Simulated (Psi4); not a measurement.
# B2PLYP/def2-TZVPPD (density fitting for correlation) run of C2H2 (acetylene)

What is the vertical ionisation energy of C2H2 (acetylene) at B2PLYP/def2-TZVPPD (density fitting for correlation)? 

Program for the calculation: Psi4 1.11.

3 further runs of the same task are left out: 2 that didn't finish, 1 set aside as unsound or not needed.

**Experimental background.**

NIST CCCBDB quotes, for the gas: vertical ionisation energy 11.49 eV.

The runs below are set against these values where they give the same quantity.

## 1. The system as given

C2H2: 4 atoms, total charge 0, spin state singlet. As SMILES, `C#C`. Geometry: relaxed at PBE0-D4/def2-TZVP.

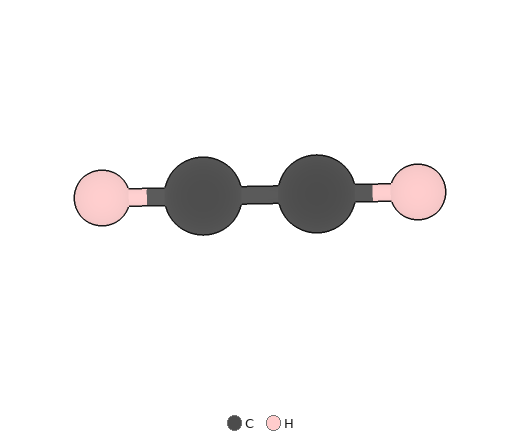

Viewed from a chosen angle; carbon dark grey, hydrogen pink.

## 2. The energy at B2PLYP/def2-TZVPPD (density fitting for correlation)

Input file job.dat:

```
memory 1.6 GB

molecule {
  0 1
  C      0.155500    -0.542100     0.200400
  C     -0.155500     0.542100    -0.200400
  H      0.432200    -1.506500     0.556900
  H     -0.432200     1.506500    -0.556900
  symmetry c1
  no_reorient
  no_com
}

set basis def2-TZVPPD
set reference rks
set puream true
set e_convergence 1e-09
set d_convergence 1e-08
set scf_type pk
set dft_radial_points 99
set dft_spherical_points 590
set num_frozen_docc 2

E, wfn = energy('b2plyp', return_wfn=True)
```

Launch:

```sh
$ psi4 job.dat job.out -n 1
```

job.out:

```text
[...]
  Running in c1 symmetry.
[...]
  Nuclear repulsion =   24.845404811350292
[...]
  Multiplicity = 1
[...]
  Nalpha       = 7
  Nbeta        = 7
[...]
    Number of basis functions: 108
[...]
   @RKS iter   1:   -77.07319988175888   -6.41614e-01   4.47088e-03 DIIS/ADIIS
[...]
   @RKS iter   8:   -77.18971423405259   -1.25056e-12   1.37447e-09 DIIS
[...]
    Orbital Energies [Eh]
    ---------------------
    Doubly Occupied:
       1A    -10.625953     2A    -10.622737     3A     -0.872500
       4A     -0.653057     5A     -0.577336     6A     -0.347521
       7A     -0.347521
[...]
  @RKS Final Energy:   -77.18971423405259
   => Energetics <=
    Nuclear Repulsion Energy =             24.8454048113502921
    One-Electron Energy =                -152.0096263432438946
    Two-Electron Energy =                  55.4809446850153805
    DFT Exchange-Correlation Energy =      -5.5064373871743779
    Empirical Dispersion Energy =           0.0000000000000000
    VV10 Nonlocal Energy =                  0.0000000000000000
    Total Energy =                        -77.1897142340525875
[...]
 Multipole Moments:
 ------------------------------------------------------------------------------------
     Multipole            Electronic (a.u.)      Nuclear  (a.u.)        Total (a.u.)
 ------------------------------------------------------------------------------------
 L = 1.  Multiply by 2.5417464519 to convert [e a0] to [Debye]
 Dipole X            :          0.0000000            0.0000000            0.0000000
 Dipole Y            :         -0.0000000            0.0000000           -0.0000000
 Dipole Z            :          0.0000000            0.0000000            0.0000000
 Magnitude           :                                                    0.0000000
[...]
```

Run time: 10 s. Hardware: 1 thread of Intel Xeon 6975P-C (Granite Rapids), shared host; peak memory 0.58 GiB.

## 3. The doublet cation, same level

Input file c2h2.in:

```
memory 1600 mb

molecule molecule1 {
  1 2
  C      0.155500    -0.542100     0.200400
  C     -0.155500     0.542100    -0.200400
  H      0.432200    -1.506500     0.556900
  H     -0.432200     1.506500    -0.556900
  units angstrom
  symmetry c1
  no_reorient
  no_com
}

set {
  basis                def2-TZVPPD
  reference            uks
  puream               true
  e_convergence        1e-09
  d_convergence        1e-08
  scf_type             pk
  dft_radial_points    99
  dft_spherical_points 590
  num_frozen_docc      2
  maxiter              100
}

energy('b2plyp')
```

Launch:

```sh
$ psi4 -i c2h2.in -o c2h2.out -n 1
```

c2h2.out:

```text
[...]
  Running in c1 symmetry.
[...]
  Nuclear repulsion =   24.845404811350292
[...]
  Multiplicity = 2
[...]
  Nalpha       = 7
  Nbeta        = 6
[...]
    Number of basis functions: 108
[...]
   @UKS iter   1:   -76.77497201471597   -3.43386e-01   1.95867e-03 ADIIS/DIIS
[...]
   @UKS iter   9:   -76.79415640823990   -2.78533e-12   1.43180e-09 DIIS
[...]
   @S^2 Observed:                7.527145151E-01
[...]
    Orbital Energies [Eh]
    ---------------------
    Alpha Occupied:
       1A    -11.012576     2A    -11.009191     3A     -1.269808
       4A     -0.979921     5A     -0.911234     6A     -0.744657
       7A     -0.702290
    Alpha Virtual:
       8A     -0.249286     9A     -0.222230    10A     -0.137209
      11A     -0.131106    12A     -0.096195    13A     -0.035770
      14A     -0.034685    15A     -0.028063    16A      0.002146
      17A      0.002751    18A      0.025209    19A      0.032781
      20A      0.066290    21A      0.087008    22A      0.108639
      23A      0.113410    24A      0.122394    25A      0.128739
[...]
  @UKS Final Energy:   -76.79415640823990
   => Energetics <=
    Nuclear Repulsion Energy =             24.8454048113502921
    One-Electron Energy =                -147.0121798219378775
    Two-Electron Energy =                  50.7394454525674803
    DFT Exchange-Correlation Energy =      -5.3668268502197876
    Empirical Dispersion Energy =           0.0000000000000000
    VV10 Nonlocal Energy =                  0.0000000000000000
    Total Energy =                        -76.7941564082398997
[...]
 Multipole Moments:
 ------------------------------------------------------------------------------------
     Multipole            Electronic (a.u.)      Nuclear  (a.u.)        Total (a.u.)
 ------------------------------------------------------------------------------------
 L = 1.  Multiply by 2.5417464519 to convert [e a0] to [Debye]
 Dipole X            :         -0.0000000            0.0000000           -0.0000000
 Dipole Y            :          0.0000000            0.0000000            0.0000000
 Dipole Z            :         -0.0000000            0.0000000           -0.0000000
 Magnitude           :                                                    0.0000000
[...]
```

It took 13 s on 1 thread of Intel Xeon 6975P-C (Granite Rapids), shared host; peak memory 0.58 GiB.

## 4. What came out

Level: B2PLYP/def2-TZVPPD (density fitting for correlation), 2 core orbitals frozen.

| quantity | value |
| --- | --- |
| singlet C2H2: total energy | -77.29332 Eh |
| singlet C2H2: HOMO energy (SCF part's orbitals) | -9.46 eV |
| singlet C2H2: LUMO energy (SCF part's orbitals) | 1.15 eV |
| singlet C2H2: HOMO–LUMO gap (SCF part's orbitals) | 10.60 eV |
| doublet cation: total energy | -76.87464 Eh |
| doublet cation: HOMO energy (SCF part's orbitals) (highest over α and β) | -18.72 eV |
| doublet cation: LUMO energy (SCF part's orbitals) (lowest over α and β) | -12.15 eV |
| doublet cation: ⟨S²⟩ | 0.753 |
| vertical ionisation energy (to the doublet cation) | 11.393 eV |

What this shows: The vertical ionisation energy comes to 11.39 eV (1099 kJ/mol). −ε(HOMO) before ionisation, 9.46 eV, is 1.94 eV below this ionisation energy. The measured vertical value is 11.49 eV (NIST CCCBDB): this level is 0.10 eV (0.8 %) too low.
